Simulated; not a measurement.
## Run report: SnSb, single-point calculation

System: SnSb (R-3m, 2 atoms in the cell).
Method: DFT, PBE, plane waves, PAW, no spin polarisation.

The structure derives from an entry of the Crystallography Open Database.

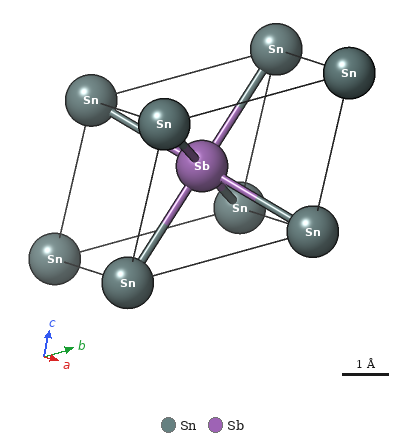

Figure 1. The structure as given in the input (ball-and-stick view of the reduced cell, seen slightly off an axis). An atom can appear more than once, as a periodic image. Near neighbours in the periodic cell (some may lie outside the picture): Sn has 6 Sb at 3.06 Å; Sb has 6 Sn at 3.06 Å.

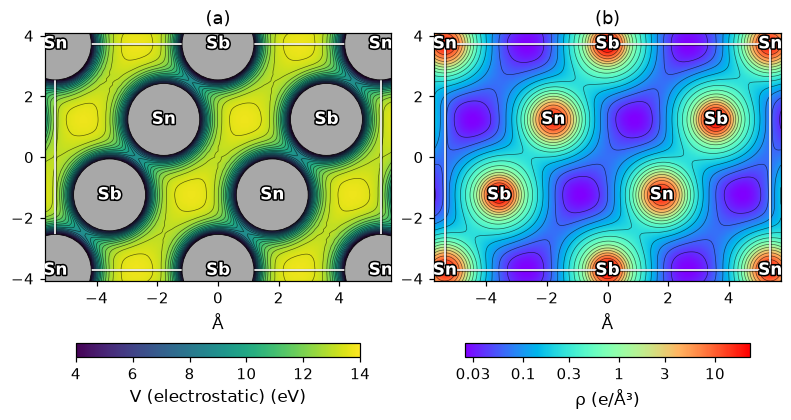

Figure 2. (a) electrostatic potential (local pseudopotential plus Hartree) felt by an electron; (b) valence electron density on the (110) plane of the conventional cell. Grey discs, where drawn, cover atomic cores. Atoms in the plane: Sn and Sb. Sn–Sb (3.06 Å): the density is about 0.25 e/Å³ at the midpoint. Away from the nuclei the density in this plane falls to 0.02 e/Å³ at its lowest. Outside the cores the potential energy rises away from the atoms and is highest about 2.6 Å from the nearest atoms; outside the discs it spans about 10 eV, and its zero is arbitrary. In a PAW calculation such maps are meaningful between the atoms, not at the nuclei.

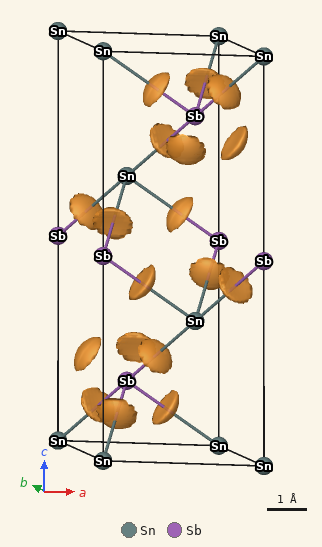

Figure 3. Isosurface of the ELF at 0.55 (orange), seen slightly off an axis. Core shells and regions of very low density are left out. Sticks mark near contacts. The outline is the cell set on symmetry axes. Profiles from the grid: Sn–Sb (3.06 Å): the ELF is about 0.55 at the midpoint.

The input and output of the run follow.

Input
```yaml
crystal:
  lattice:
    - [2.15341369367, 1.243273975717, 3.573747192]
    - [-2.15341369367, 1.243273975717, 3.573747192]
    - [0.0, -2.486547951434, 3.573747192]
  atoms:
    - { symbol: Sn, position: [0.0, 0.0, 0.0] }
    - { symbol: Sb, position: [0.5, 0.5, 0.5] }
basis:
  ecutwfc: 420
  ecutrho_ratio: 4
kpoints:
  mp_grid: { grid: [6, 6, 6] }
hamiltonian:
  xc: pbe
scf:
  occupations: { method: tetrahedron_uncorrected }
  mixing: { algorithm: broyden, beta: 0.5, ndim: 16 }
output:
  forces: true
  stress: true
  write_density: true
  write_potential: true
  elf: true
  volumetric_format: npy
```

Run as:
```bash
dft run input.yaml --threads 4 --pin off --max-ram 8192MiB --backend cpu --events-out ev --progress --plain --runs-dir out
```

The program's output
```
Engine: dft, aarch64-unknown-linux-gnu
Pseudopotentials: kind: paw
Pseudopotential: Sn, paw, valence charge 14, recommended cutoff 420 eV (normal), Sn.paw
Pseudopotential: Sb, paw, valence charge 15, recommended cutoff 420 eV (normal), Sb.paw
Functional definition: PBE
  parameter kappa = 0.804
  parameter beta = 0.06672455060314922
  exchange = pbe_x(kappa = kappa, mu = beta*pi^2/3)
  correlation = pbe_c(beta = beta)
Crystal: 2 atoms, lattice volume = 57.408 Å³
Basis set: ecut = 420 eV, 1115 PW (Γ), exchange–correlation on 60×60×60 points (8 copies of the dense FFT grid, shifted against one another)
Bands: 19, of which v1, the nominal top of the filled ones, is band 15 counted from 1 (14 counted from 0)
Symmetry: 12 space group operations
Space group: R-3m (ITA 166), of the structure as read, at distance tolerance 3.9e-5 Å
k-points: 32 of 216
Non-local potential: Sn, projectors of the file, l = 0: 2, l = 1: 2, l = 2: 2, l = 3: 2
Non-local potential: Sb, projectors of the file, l = 0: 2, l = 1: 2, l = 2: 2, l = 3: 2
PAW form: soft (Blöchl's): semilocal exchange-correlation on the pseudo side does not see the compensation charge
PAW one-centre angular grid: Sn, 590 points (default); XC on 64 Gauss nodes
PAW one-centre angular grid: Sb, 590 points (default); XC on 64 Gauss nodes
Initial density: superposition of atomic densities (neutral atoms: chi_scale 0, normalization atom), corrected by the library's trained network
Initial wavefunctions: pseudopotential atomic-orbital guess
Functional: x = pbe(κ = 0.804, μ = 0.2195149727645171), c = pbe(β = 0.06672455060314922)
SCF iter   1: F=—  HF=-12508.398667 eV  |F-HF|=—  |Δ(HF+E_count)|=         —  Δρ=2.33e-3  dr2=6.63e-3  ethr=1.77e-3  ⟨swp⟩=6.9  Hψ=3334  notcnv=0
preconditioner: auto → none  [metal: no gap  n_scr=14 (ndim 16)  ℏωp=21.4 eV  f_vac=0.000  sad-step TF]
SCF iter   2: F=—  HF=-12508.396175 eV  |F-HF|=—  |Δ(HF+E_count)|=   2.49e-3  Δρ=1.26e-3  dr2=2.03e-3  ethr=2.29e-5  ⟨swp⟩=2.4  Hψ=1419  notcnv=0  κ⁻¹=1.0e0(r=1)
SCF iter   3: F=—  HF=-12508.395556 eV  |F-HF|=—  |Δ(HF+E_count)|=   6.19e-4  Δρ=4.08e-4  dr2=7.76e-5  ethr=7.00e-6  ⟨swp⟩=4.0  Hψ=1319  notcnv=0  κ⁻¹=1.3e-1(r=2)
SCF iter   4: F=—  HF=-12508.395517 eV  |F-HF|=—  |Δ(HF+E_count)|=   3.91e-5  Δρ=1.75e-4  dr2=1.38e-5  ethr=2.67e-7  ⟨swp⟩=2.0  Hψ=1056  notcnv=0  κ⁻¹=2.0e-3(r=3)
SCF iter   5: F=—  HF=-12508.395510 eV  |F-HF|=—  |Δ(HF+E_count)|=   6.59e-6  Δρ=8.78e-5  dr2=2.81e-6  ethr=4.77e-8  ⟨swp⟩=3.1  Hψ=1218  notcnv=0  κ⁻¹=6.8e-5(r=4)
SCF iter   6: F=—  HF=-12508.395509 eV  |F-HF|=—  |Δ(HF+E_count)|=   1.14e-6  Δρ=1.98e-5  dr2=1.38e-7  ethr=9.70e-9  ⟨swp⟩=3.0  Hψ=1321  notcnv=0  κ⁻¹=8.1e-7(r=5)
SCF iter   7: F=-12508.395509 eV  HF=-12508.395509 eV  |F-HF|=2.85e-8  |Δ(HF+E_count)|=   6.91e-8  Δρ=8.32e-6  dr2=2.55e-8  ethr=3.45e-10  ⟨swp⟩=7.9  Hψ=3660  notcnv=0
SCF 1 converged in 7 iterations: F = -12508.395509 eV  dr2 = 2.55e-8
  greatest PAW one-centre occupation: 0.996 electrons in one spin orbital (limit 2), on the Sb atom at site 1 (counted from 0), in its partial waves of l = 2
SCF converged after 7 iterations
Stability not checked: this state was not tested for a lower state beside it, because the mixer in use, unlike msr1, does not test its closes by its own steps (another_mixer; see scf.mixing.algorithm and scf.lower_state_search)
Free energy (F): -12508.395509 eV
Harris-Foulkes:  -12508.395509 eV  (|F-HF|=2.85e-8)
Internal energy: -12508.395138 eV  (E = F + TS)
E sigma→0 (E₀):  -12508.395509 eV
Entropy (-TS):   -0.000371 eV (-0.186 meV/atom)
Fermi energy:    9.949132 eV
--- Per-component energies (eV) ---
  E_band       = -251.399308
  E_kinetic    = 394.074339
  E_local      = -2451.110823  (includes V_loc(G=0)·N_el)
  E_nonlocal   = 330.409229
  E_hartree    = 1259.251386
  E_xc         = -520.995529
  E_vxc        = -192.341848  (∫ρ·V_xc dr)
  E_paw        = -8712.395861  (= ΣΔE_a)
  E_vpaw       = -850.942773  (= ΣTr[D̂ρ^β])
  E_aug_tail   = -0.000002  (compensation charges beyond the density's cutoff)
  E_ewald      = -2807.627876
  E_smearing   = -0.000371  (= −TS)
  E_closure    = -0.000000  (closes the sum)
  Σ components = -12508.395509   (vs F -12508.395509, Δ=0.00e0)
--- Forces (eV/Å), atoms counted from 1 ---
  atom   1  Sn     0.00000000     0.00000000    -0.00000000
  atom   2  Sb     0.00000000     0.00000000     0.00000000
  max |Σ_I F_I| component: 3.33e-29 eV/Å
--- Stress (GPa, compression-positive) ---
        2.433864       0.000000      -0.000000
        0.000000       2.433864       0.000000
       -0.000000       0.000000       2.120923
  P = ⅓ Tr σ = 2.3296 GPa (23.296 kbar)
--- Band table (eV; the first three rows and the last of 32) ---
  k-point 0: bands = ["-18.5821", "-18.5821", "-18.5725", "-18.5688", "-18.5688", "-11.3853", "-11.3853", "-11.3777", "-11.3777", "-11.3775", "-1.6030", "7.7458", "9.2187", "9.4162", "9.4162", "14.6839", "14.6839", "14.7472", "15.4207"]
  k-point 1: bands = ["-18.5816", "-18.5815", "-18.5717", "-18.5684", "-18.5678", "-11.3886", "-11.3881", "-11.3775", "-11.3760", "-11.3755", "-1.2871", "5.9675", "9.2984", "9.4549", "10.4617", "13.4555", "13.4632", "13.7393", "15.5108"]
  k-point 2: bands = ["-18.5806", "-18.5804", "-18.5698", "-18.5676", "-18.5655", "-11.3958", "-11.3946", "-11.3772", "-11.3714", "-11.3710", "-0.3704", "3.5962", "9.5607", "9.6753", "11.0524", "11.8193", "11.8578", "12.4421", "17.0286"]
  k-point 31: bands = ["-18.5792", "-18.5792", "-18.5708", "-18.5658", "-18.5658", "-11.3989", "-11.3989", "-11.3763", "-11.3696", "-11.3696", "0.5856", "1.9801", "10.0542", "10.0542", "11.1010", "11.1010", "11.5151", "11.8708", "19.4848"]
```

File rho_z.tsv
```
# z_ang	rho[e/angstrom^3]
# format = dft-planar-average/11
# lattice	2.153413694	1.243273976	3.573747192
# lattice	-2.153413694	1.243273976	3.573747192
# lattice	0.000000000	-2.486547951	3.573747192
# sites	2
# site	50	0.000000000	0.000000000	0.000000000
# site	51	0.000000000	0.000000000	5.360620788
0.000000	8.298143e-1
0.145123	7.888404e-1
0.290246	6.817671e-1
0.435369	5.460440e-1
0.580492	4.194093e-1
0.725614	3.242824e-1
0.870737	2.657993e-1
1.015860	2.389768e-1
1.160983	2.375139e-1
1.306106	2.605857e-1
1.451229	3.160546e-1
1.596352	4.166765e-1
1.741475	5.661147e-1
1.886598	7.409462e-1
2.031721	8.871309e-1
2.176843	9.446899e-1
2.321966	8.871309e-1
2.467089	7.409462e-1
2.612212	5.661147e-1
2.757335	4.166765e-1
2.902458	3.160546e-1
3.047581	2.605857e-1
3.192704	2.375139e-1
3.337827	2.389768e-1
3.482950	2.657993e-1
3.628072	3.242824e-1
3.773195	4.194093e-1
3.918318	5.460440e-1
4.063441	6.817671e-1
4.208564	7.888404e-1
```

Key numbers

```csv
quantity,value
outcome,converged
space group (tolerance 0.01 Å),R-3m (166)
electrons treated,29
free energy,−12508.3955 eV
Fermi energy,9.949 eV
pressure,2.33 GPa
largest force (length of the vector),under 0.001 eV/Å
hardware,"4 threads of Arm Neoverse V2, 24 GiB of memory available, shared host"
wall time,0.65 s (CPU time 2.1 s)
peak memory,0.35 GiB
```

Remarks

Settings chosen away from the usual ones: scf.occupations.width = null, scf.occupations.method = "tetrahedron_uncorrected", scf.mixing.algorithm = "broyden", scf.mixing.beta = 0.5, scf.mixing.ndim = 16.
